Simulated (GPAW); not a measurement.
# Li2HN (Imm2): G0W0 with GPAW, start to end

Wanted: ground state, empty states, screening and self-energy for Li2HN (Imm2).

Calculated with GPAW 26.7.0; LDA and many-body steps on it, plane waves.

## (1) The starting structure

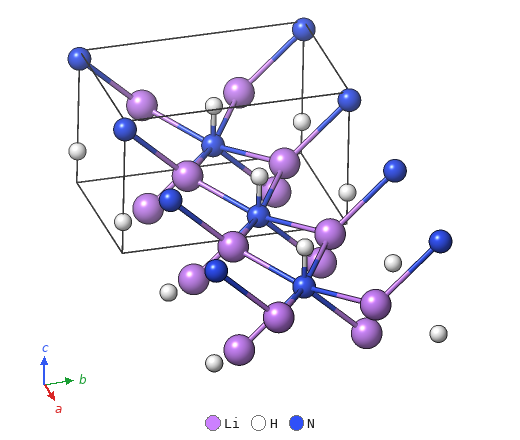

Start, viewed slightly off an axis; lithium purple, hydrogen white, nitrogen blue. 3×1×1 cells are drawn. This picture shows the conventional cell, with its axes. Bonds to atoms that aren't drawn are left out. Some periodic images of atoms are drawn too.

The cell and positions are those that the Materials Project relaxed with its own functionals (PBE, PBE+U or r2SCAN), kept fixed.

## (2) Ground state

This step: GPAW 26.7.0; DFT, LDA, plane waves, PAW.

The ground-state density comes first.

Input file run.py:

```python
import json
import numpy as np
from gpaw.mpi import world
from ase import Atoms
from gpaw import GPAW, PW, FermiDirac

atoms = Atoms(['Li', 'Li', 'H', 'N'],
    cell=[[-1.7731950000, 2.7073750000, 1.7275710000],
      [1.7731950000, -2.7073750000, 1.7275710000],
      [1.7731950000, 2.7073750000, -1.7275710000]],
    scaled_positions=[[0.8059130000, 0.5220380000, 0.2838750000],
      [0.2381630000, 0.5220380000, 0.7161250000],
      [0.2374890000, 0.2374890000, 0.0000000000],
      [0.9384350000, 0.9384350000, 0.0000000000]],
    pbc=(True, True, True))
calc = GPAW(mode=PW(600),
    xc='LDA',
    kpts={'size': (10, 10, 10), 'gamma': True},
    occupations=FermiDirac(0.001),
    nbands=-8,
    convergence={'density': 1e-6, 'bands': -3},
    maxiter=100,
    txt='gs.txt')
atoms.calc = calc
res = {'energy': atoms.get_potential_energy()}
kpts = calc.get_ibz_k_points()
res['kpts'] = kpts
res['eigenvalues'] = [calc.get_eigenvalues(kpt=k) for k in range(len(kpts))]
res['n_electrons'] = calc.get_number_of_electrons()
calc.write('gs.gpw')

if world.rank == 0:
    with open('result.json', 'w') as f:
        json.dump(res, f, default=lambda x: x.tolist())
```

The run is started by

```
> mpirun -n 4 gpaw python run.py
```

The log of the run:

```text
__  _  _
 | _ |_)|_||  |
 |__||  | ||/\| - 26.7.0

Input parameters:
  mode=PW(ecut=600.0),
  convergence={'density': 1e-06, 'bands': -3},
  kpts=MonkhorstPack(size=(10, 10, 10), gamma=True),
  maxiter=100,
  nbands=-8,
  occupations=Occupations(name='fermi-dirac', width=0.001, fixmagmom=False),
  xc=XC(name='LDA')
  [... matrices ...]
Diagonalizing LCAO Hamiltonian
Converting LCAO to pw mode

       N
        Li

       H
            Li

Atoms  # Å, Bohr magnetons
|   | symbol |         x |        y |        z |    initial magnetic moments |
| 0 |     Li | -0.000000 | 1.537112 | 1.803715 | ( 0.0000,  0.0000,  0.0000) |
| 1 |     Li |  1.773195 | 1.170263 | 0.076144 | ( 0.0000,  0.0000,  0.0000) |
| 2 |      H | -0.000000 | 0.000000 | 0.820558 | ( 0.0000,  0.0000,  0.0000) |
| 3 |      N |  0.000000 | 0.000000 | 3.242426 | ( 0.0000,  0.0000,  0.0000) |

Unit cell  # Å
| periodic |         x |         y |         z |  lengths |     angles |
|      yes | -1.773195 |  2.707375 |  1.727571 | 3.668597 | 122.191906 |
|      yes |  1.773195 | -2.707375 |  1.727571 | 3.668597 |  84.879636 |
|      yes |  1.773195 |  2.707375 | -1.727571 | 3.668597 | 123.813512 |

Number of symmetries: 4
Symmetry operations  # r_c * U_cc + t_c -> r_c
|   | kind |            matrix            |
| 0 |  σ   |  1, 1, 1,  0, 0,-1,  0,-1, 0 |
| 1 |  E   |  1, 0, 0,  0, 1, 0,  0, 0, 1 |
| 2 |  C2  |  0, 1, 0,  1, 0, 0, -1,-1,-1 |
| 3 |  σ   |  0, 0,-1,  1, 1, 1, -1, 0, 0 |

BZ-sampling:
  Number of BZ points: 1000
  Number of IBZ points: 171

  Monkhorst-Pack size: [10, 10, 10]
  Monkhorst-Pack shift: [0.05, 0.05, 0.05]

K-points  # in reciprocal-cell coordinates
|     |                                coordinates |     weight |
|   0 | (  0.00000000,   0.00000000,   0.00000000) | 0.00100000 |
|   1 | (  0.10000000,  -0.10000000,  -0.10000000) | 0.00200000 |
|   2 | (  0.10000000,  -0.10000000,   0.00000000) | 0.00400000 |
|   3 | (  0.10000000,  -0.10000000,   0.10000000) | 0.00200000 |
|   4 | (  0.10000000,   0.00000000,  -0.10000000) | 0.00400000 |
|   5 | (  0.10000000,   0.00000000,   0.00000000) | 0.00400000 |
|   6 | (  0.10000000,   0.10000000,  -0.10000000) | 0.00200000 |
|   7 | (  0.20000000,  -0.20000000,  -0.20000000) | 0.00200000 |
|   8 | (  0.20000000,  -0.20000000,  -0.10000000) | 0.00400000 |
|   9 | (  0.20000000,  -0.20000000,   0.00000000) | 0.00400000 |
| ... |                                            |            |
| 170 | (  0.50000000,   0.50000000,   0.50000000) | 0.00100000 |

Plane wave coefficients: 1120
Cutoff: 600.0 eV

Spin-components: 1 (collinear spins)
Bands:           12
Projectors:      14
Spin-degeneracy: 2
Datatype:        complex128

  Storage: CPU
  Wave functions: 36_213_696 bytes (9_053_424 per core)
  Projectors: 72_427_392 bytes (18_106_848 per core)
  [... matrices ...]
Parallelization:
  kpt:    4
  domain: 1
  band:   1

Density:
  Valence electrons: 8.0
  Components: 1
  Grid points: [21 21 21]
  Charge: 0.0  # |e|

Potential:
  Grid points: [21 21 21]

species:
  Li:
    name:    Lithium
    Z:       3.0
    valence: 1
    core:    2
    charge:  0.0  # [|e|]
    compensation charges:
      type: gauss
      rc: 0.33  # [Å]
      lmax: 2
    cutoffs:
      filter: 1.91  # [Å]
      core: 2.55  # [Å]
    projectors
    | kind |    occ | energy [eV] | rcut [Å] |
    |   2s |  1.000 |      -2.874 |    1.058 |
    |   2p |  0.000 |      -1.126 |    1.058 |
    |    s |        |      24.338 |    1.058 |

    Using partial waves for Li as LCAO basis

  H:
    name:    Hydrogen
    Z:       1.0
    valence: 1
    core:    0
    charge:  0.0  # [|e|]
    compensation charges:
      type: gauss
      rc: 0.15  # [Å]
      lmax: 2
    cutoffs:
      filter: 0.85  # [Å]
      core: 0.53  # [Å]
    projectors
    | kind |    occ | energy [eV] | rcut [Å] |
    |   1s |  1.000 |      -6.353 |    0.476 |
    |    s |        |      20.858 |    0.476 |
    |    p |        |       0.000 |    0.476 |

    Using partial waves for H as LCAO basis

  N:
    name:    Nitrogen
    Z:       7.0
    valence: 5
    core:    2
    charge:  0.0  # [|e|]
    compensation charges:
      type: gauss
      rc: 0.18  # [Å]
      lmax: 2
    cutoffs:
      filter: 1.11  # [Å]
      core: 0.96  # [Å]
    projectors
    | kind |    occ | energy [eV] | rcut [Å] |
    |   2s |  2.000 |     -18.420 |    0.603 |
    |   2p |  3.000 |      -7.237 |    0.529 |
    |    s |        |       8.791 |    0.603 |
    |    p |        |      19.974 |    0.529 |
    |    d |        |       0.000 |    0.577 |

    Using partial waves for N as LCAO basis

Reference energy: -1882.220993  # eV

eigensolver:
  PPCG
  Converge bands: -3
  niter=2

density mixing:
  MSR1-Mixer
  Pratt-step length: 0.05
  Maximum mixing coefficient: 0.75
  Old densities: 10
  SVD Regularization: 0.005
  Good broyden scale: 1.0
  Trust region scale: 1.0
  Backstep threshold: 4.0
  History deletion threshold: 6.0
  Fourier metric: weight=20.0, sigma=0.015

occupation numbers:
  Fermi-Dirac:
    width: 0.0010  # eV

poisson solver:
  ecut: 4800.0  # eV

xc functional:
  name: None

Initialization done in: 1.459 s

convergence criteria:
- Maximum integral of absolute [dens]ity change: 1e-06 electrons / valence electron
- Maximum [total energy] change in last 3 cyles: 0.0005 eV / valence electron
- Maximum integral of absolute [eigenst]ate change: 4e-08 eV^2 / valence electron
maximum number of iterations: 100

SCF iterations
|iter     |     time |      energy | eigst |  dens |
|iter:   1|  |  -19.868652 | +1.19 |       |
|iter:   2|  |  -19.518061 | -0.98 | -0.62 |
|iter:   3|  |  -18.584290 | -0.84 | -0.67 |
|iter:   4|  |  -18.560670 | -2.64 | -1.21 |
|iter:   5|  |  -18.554425 | -3.11 | -1.52 |
|iter:   6|  |  -18.554425 | -4.84 | -2.61 |
|iter:   7|  |  -18.554434c| -5.84 | -3.03 |
|iter:   8|  |  -18.554435c| -7.16 | -3.77 |
|iter:   9|  |  -18.554435c| -8.17c| -4.78 |
|iter:  10|  |  -18.554435c| -9.10c| -5.37 |
|iter:  11|  |  -18.554435c|-10.02c| -6.17c|

Converged in 11 steps
SCF loop duration: 10.386 s (0.944 s/step)
Energy contributions relative to reference atoms: (reference = -1882.220993)
  [... matrices ...]
Energy contributions:
  Kinetic:          16.420749
  Coulomb:         -14.861616
  Zero:             -0.024763
  External:          0.000000
  Xc:              -20.088804
  Entropy:          -0.000000
  Spinorbit:         0.000000
  ----------------------------
  Free energy:     -18.554435
  Extrapolated:    -18.554435

dipole moment: (-5.070977, -8.349662, 10.889663)  # |e|*Ang

Fermi level: 1.935
Eigenvalues  # (at kpt = [0.000, 0.000, 0.000])
| band index |      eig [eV] | occ [0-2] |
|          0 |       -12.450 |     2.000 |
|          1 |        -1.376 |     2.000 |
|          2 |         1.488 |     2.000 |
|          3 |         1.522 |     2.000 |
|          4 |         4.339 |     0.000 |
|          5 |         8.494 |     0.000 |
|          6 |         9.692 |     0.000 |
|          7 |        10.027 |     0.000 |
|          8 |        14.491 |     0.000 |
|          9 |        14.686 |     0.000 |
|         10 |        16.023 |     0.000 |
|         11 |        16.977 |     0.000 |

Gap: 2.641 eV
Transition (v -> c):
  (s=0, k=0, n=3, [0.00, 0.00, 0.00]) -> (s=0, k=170, n=4, [0.50, 0.50, 0.50])
Direct/indirect transitions are different
Direct gap: 2.817 eV
Transition at: (s=0, k=0, n=3, [0.00, 0.00, 0.00])
# Writing to gs.gpw (mode='')
  [... matrices ...]
```

Elapsed: 14 s, on 4 MPI ranks of Arm Neoverse V2, shared host; peak memory 0.67 GiB; 54 s of CPU time.

This step gave:

| Property | Result |
| --- | --- |
| total energy | -18.55 eV |
| gap | 2.641 eV |
| k of the valence top | 0, 0, 0 |
| k of the conduction bottom | 0.5, 0.5, 0.5 |
| least direct gap | 2.817 eV |

The gap is indirect, with the least direct gap 0.18 eV higher.

## (3) Bands along the symmetry lines

The cheap functional maps the bands first; the places of the edges decide which points the dearer methods must see.

Input file run.py:

```python
import json
import numpy as np
from gpaw.mpi import world
from gpaw import GPAW

path = [[0.000000, 0.000000, 0.000000],
    [0.062500, -0.062500, 0.062500],
    [0.125000, -0.125000, 0.125000],
    [0.187500, -0.187500, 0.187500],
    [0.250000, -0.250000, 0.250000],
    [0.312500, -0.312500, 0.312500],
    [0.375000, -0.375000, 0.375000],
    [0.437500, -0.437500, 0.437500],
    [0.500000, -0.500000, 0.500000],
    [0.482155, -0.482155, 0.517845],
    [0.464310, -0.464310, 0.535690],
    [0.446465, -0.446465, 0.553535],
    [0.428620, -0.428620, 0.571380],
    [0.410775, -0.410775, 0.589225],
    [0.392930, -0.392930, 0.607070],
    [0.375085, -0.375085, 0.624915],
    [0.357240, -0.357240, 0.642760],
    [-0.357240, 0.357240, 0.357240],
    [-0.312585, 0.312585, 0.312585],
    [-0.267930, 0.267930, 0.267930],
    [-0.223275, 0.223275, 0.223275],
    [-0.178620, 0.178620, 0.178620],
    [-0.133965, 0.133965, 0.133965],
    [-0.089310, 0.089310, 0.089310],
    [-0.044655, 0.044655, 0.044655],
    [0.000000, 0.000000, 0.000000],
    [0.043974, 0.043974, -0.043974],
    [0.087948, 0.087948, -0.087948],
    [0.131922, 0.131922, -0.131922],
    [0.175896, 0.175896, -0.175896],
    [0.219870, 0.219870, -0.219870],
    [0.263844, 0.263844, -0.263844],
    [0.307818, 0.307818, -0.307818],
    [0.351792, 0.351792, -0.351792],
    [0.648208, -0.351792, 0.351792],
    [0.629682, -0.370318, 0.370318],
    [0.611156, -0.388844, 0.388844],
    [0.592630, -0.407370, 0.407370],
    [0.574104, -0.425896, 0.425896],
    [0.555578, -0.444422, 0.444422],
    [0.537052, -0.462948, 0.462948],
    [0.518526, -0.481474, 0.481474],
    [0.500000, -0.500000, 0.500000],
    [0.000000, 0.000000, 0.000000],
    [0.000000, 0.062500, 0.000000],
    [0.000000, 0.125000, 0.000000],
    [0.000000, 0.187500, 0.000000],
    [0.000000, 0.250000, 0.000000],
    [0.000000, 0.312500, 0.000000],
    [0.000000, 0.375000, 0.000000],
    [0.000000, 0.437500, 0.000000],
    [0.000000, 0.500000, 0.000000],
    [0.031250, 0.468750, 0.031250],
    [0.062500, 0.437500, 0.062500],
    [0.093750, 0.406250, 0.093750],
    [0.125000, 0.375000, 0.125000],
    [0.156250, 0.343750, 0.156250],
    [0.187500, 0.312500, 0.187500],
    [0.218750, 0.281250, 0.218750],
    [0.250000, 0.250000, 0.250000],
    [0.281250, 0.218750, 0.218750],
    [0.312500, 0.187500, 0.187500],
    [0.343750, 0.156250, 0.156250],
    [0.375000, 0.125000, 0.125000],
    [0.406250, 0.093750, 0.093750],
    [0.437500, 0.062500, 0.062500],
    [0.468750, 0.031250, 0.031250],
    [0.500000, 0.000000, 0.000000],
    [0.437500, 0.000000, 0.000000],
    [0.375000, 0.000000, 0.000000],
    [0.312500, 0.000000, 0.000000],
    [0.250000, 0.000000, 0.000000],
    [0.187500, 0.000000, 0.000000],
    [0.125000, 0.000000, 0.000000],
    [0.062500, 0.000000, 0.000000],
    [0.000000, 0.000000, 0.000000],
    [0.000000, 0.000000, 0.062500],
    [0.000000, 0.000000, 0.125000],
    [0.000000, 0.000000, 0.187500],
    [0.000000, 0.000000, 0.250000],
    [0.000000, 0.000000, 0.312500],
    [0.000000, 0.000000, 0.375000],
    [0.000000, 0.000000, 0.437500],
    [0.000000, 0.000000, 0.500000],
    [0.031250, 0.031250, 0.468750],
    [0.062500, 0.062500, 0.437500],
    [0.093750, 0.093750, 0.406250],
    [0.125000, 0.125000, 0.375000],
    [0.156250, 0.156250, 0.343750],
    [0.187500, 0.187500, 0.312500],
    [0.218750, 0.218750, 0.281250],
    [0.250000, 0.250000, 0.250000]]
calc = GPAW('gs.gpw').fixed_density(kpts=path,
    symmetry='off',
    nbands=14,
    convergence={'bands': 10},
    txt='bands.txt')
res = {}
kpts = calc.get_ibz_k_points()
res['kpts'] = kpts
res['eigenvalues'] = [calc.get_eigenvalues(kpt=k) for k in range(len(kpts))]
res['n_electrons'] = calc.get_number_of_electrons()

if world.rank == 0:
    with open('result.json', 'w') as f:
        json.dump(res, f, default=lambda x: x.tolist())
```

The run is started by

```
> mpirun -n 4 gpaw python run.py
```

The log of the run:

```text
Diagonalizing LCAO Hamiltonian
Converting LCAO to pw mode
convergence criteria:
- Maximum integral of absolute [eigenst]ate change: 4e-08 eV^2 / valence electron
maximum number of iterations: 100

SCF iterations
|iter     |     time |      energy | eigst |  dens |
|iter:   1|  |             | +1.52 |       |
|iter:   2|  |             | -0.51 |       |
|iter:   3|  |             | -2.33 |       |
|iter:   4|  |             | -4.11 |       |
|iter:   5|  |             | -5.48 |       |
|iter:   6|  |             | -7.06 |       |
|iter:   7|  |             | -8.05c|       |
SCF steps: 7
  __  _  _
 | _ |_)|_||  |
 |__||  | ||/\| - 26.7.0

Input parameters:
  mode=PW(ecut=600.0),
  convergence={'bands': 10},
  gpts=array([21, 21, 21]),
  kpts=KPoints(kpts=array([[ 0.      ,  0.      ,  0.      ],
         [ 0.0625  , -0.0625  ,  0.0625  ],
         [ 0.125   , -0.125   ,  0.125   ],
         [ 0.1875  , -0.1875  ,  0.1875  ],
[...]
[ 0.482155, -0.482155,  0.517845],
[...]
[ 0.446465, -0.446465,  0.553535],
[...]
[ 0.410775, -0.410775,  0.589225],
[...]
[-0.35724 ,  0.35724 ,  0.35724 ],
         [-0.312585,  0.312585,  0.312585],
         [-0.26793 ,  0.26793 ,  0.26793 ],
         [-0.223275,  0.223275,  0.223275],
         [-0.17862 ,  0.17862 ,  0.17862 ],
         [-0.133965,  0.133965,  0.133965],
         [-0.08931 ,  0.08931 ,  0.08931 ],
         [-0.044655,  0.044655,  0.044655],
[...]
[ 0.537052, -0.462948,  0.462948],
         [ 0.518526, -0.481474,  0.481474],
[...]
[ 0.1875  ,  0.1875  ,  0.3125  ],
         [ 0.21875 ,  0.21875 ,  0.28125 ],
         [ 0.25    ,  0.25    ,  0.25    ]])),
  maxiter=100,
  nbands=14,
  occupations=Occupations(name='fermi-dirac', width=0.001, fixmagmom=False),
  parallel={},
  symmetry=Symmetry(point_group=False, time_reversal=False),
  xc=XC(name='LDA')
```

Wall time 6.4 s (4 MPI ranks); peak memory 0.68 GiB; 25 s of CPU time.

This step gave:

- gap: 2.640 eV
- k of the valence top: 0.044, 0.044, -0.044
- k of the conduction bottom: 0.5, -0.5, 0.5
- least direct gap: 2.817 eV

The gap is 2.640 eV, −0.002 eV from the run before at this level.

Electronic bands along the path, in eV, zero at the top of the highest filled band; v1 is the highest filled band, c1 the lowest empty one:

```csv
point,v4,v3,v2,v1,c1,c2,c3,c4
Γ,-13.97,-2.90,-0.04,0.00,2.82,6.97,8.17,8.50
X,-13.67,-3.64,-2.07,-1.33,2.64,8.39,10.16,10.88
F0,-13.66,-3.38,-2.17,-1.87,3.95,7.82,9.84,10.32
jump to Σ0,-13.66,-3.38,-2.17,-1.87,3.95,7.82,9.84,10.32
Γ,-13.97,-2.90,-0.04,0.00,2.82,6.97,8.17,8.50
Λ0,-13.48,-5.08,-1.73,-0.89,4.71,8.33,9.18,10.34
jump to G0,-13.48,-5.08,-1.73,-0.89,4.71,8.33,9.18,10.34
X,-13.67,-3.64,-2.07,-1.33,2.64,8.39,10.16,10.88
jump to Γ,-13.97,-2.90,-0.04,0.00,2.82,6.97,8.17,8.50
R,-13.38,-5.06,-1.46,-1.37,2.86,8.46,9.66,11.18
W,-13.37,-5.06,-1.89,-1.30,4.77,6.57,10.05,10.14
S,-13.44,-5.62,-0.95,-0.33,6.04,6.48,8.51,8.94
Γ,-13.97,-2.90,-0.04,0.00,2.82,6.97,8.17,8.50
T,-13.72,-3.04,-2.81,-0.72,4.86,7.47,7.59,8.80
W,-13.37,-5.06,-1.89,-1.30,4.77,6.57,10.05,10.14
```

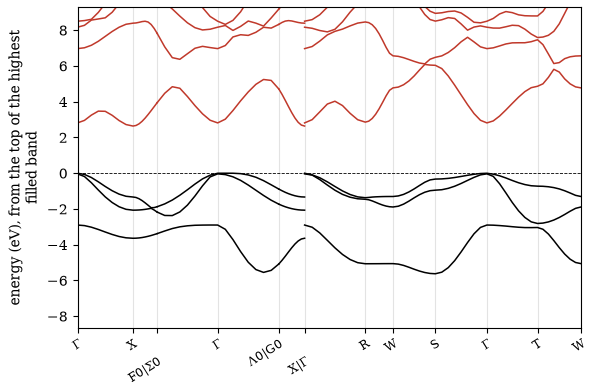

Electronic bands along the path; lines of filled and empty bands in two colours.

## (4) Empty states on the mesh, 4×4×4 mesh, 121 bands

The sums over transitions need many empty states on a uniform mesh; this step solves for them.

Input file run.py:

```python
import json
import numpy as np
from gpaw.mpi import world
from gpaw import GPAW

calc = GPAW('gs.gpw').fixed_density(kpts={'size': (4, 4, 4), 'gamma': True},
    parallel={'domain': 1, 'band': 1},
    txt='nscf.txt')
calc.diagonalize_full_hamiltonian(nbands=121)
calc.write('full.gpw', mode='all')
res = {}
kpts = calc.get_ibz_k_points()
res['kpts'] = kpts
res['eigenvalues'] = [calc.get_eigenvalues(kpt=k) for k in range(len(kpts))]
res['n_electrons'] = calc.get_number_of_electrons()

if world.rank == 0:
    with open('result.json', 'w') as f:
        json.dump(res, f, default=lambda x: x.tolist())
```

The run is started by

```
> mpirun -n 4 gpaw python run.py
```

The log of the run:

```text
Diagonalizing LCAO Hamiltonian
Converting LCAO to pw mode
convergence criteria:
- Maximum integral of absolute [eigenst]ate change: 4e-08 eV^2 / valence electron
maximum number of iterations: 100

SCF iterations
|iter     |     time |      energy | eigst |  dens |
|iter:   1|  |             | +1.24 |       |
|iter:   2|  |             | -1.06 |       |
|iter:   3|  |             | -2.75 |       |
|iter:   4|  |             | -4.54 |       |
|iter:   5|  |             | -5.99 |       |
|iter:   6|  |             | -7.57c|       |
SCF steps: 6
  __  _  _
 | _ |_)|_||  |
 |__||  | ||/\| - 26.7.0

Input parameters:
  mode=PW(ecut=600.0),
  convergence={'density': 1e-06, 'bands': -3},
  gpts=array([21, 21, 21]),
  kpts=MonkhorstPack(size=(4, 4, 4), gamma=True),
  maxiter=100,
  nbands=12,
  occupations=Occupations(name='fermi-dirac', width=0.001, fixmagmom=False),
  parallel={'domain': 1, 'band': 1},
  xc=XC(name='LDA')
Matrix size: 1112x1112
# Writing to full.gpw (mode='all')
  [... matrices ...]

timing:  # [seconds]
  Total: 6.815  # ━━━━━━━━━━━━━━━━━━━━━━━━━━━━━━━━━━━━━━━━━━━━━━━━━━━━━━━━━━━
```

Wall time 9.8 s (4 MPI ranks); peak memory 1.1 GiB.

Numbers from this step:

```yaml
gap: 2.641 eV
k_of_the_valence_top: 0, 0, 0
k_of_the_conduction_bottom: 0.5, 0.5, 0.5
least_direct_gap: 2.817 eV
k_points_computed: 18
lowest_point_of_the_top_converged_band_above_the_valence_top: 122.3728 eV
```

On this mesh the gap is 2.641 eV.

(Continued in part 2 of 2.)

[Paths, hosts, dates, memory and timing lines, banners, echoed tables and standing remarks are left out of the program output.]

[Logs are printed without paths, hosts, clocks, repeated set-up lines and the standing remarks that a program may print on its own settings, such as how far it seeks lower states.]

[Runs of the session that timed out or met a known fault of the program may be left out.]

[Hosts, paths, dates, database ids (printed as entryN), source tags and the programs' standing remarks are cut or masked in the printed files.]
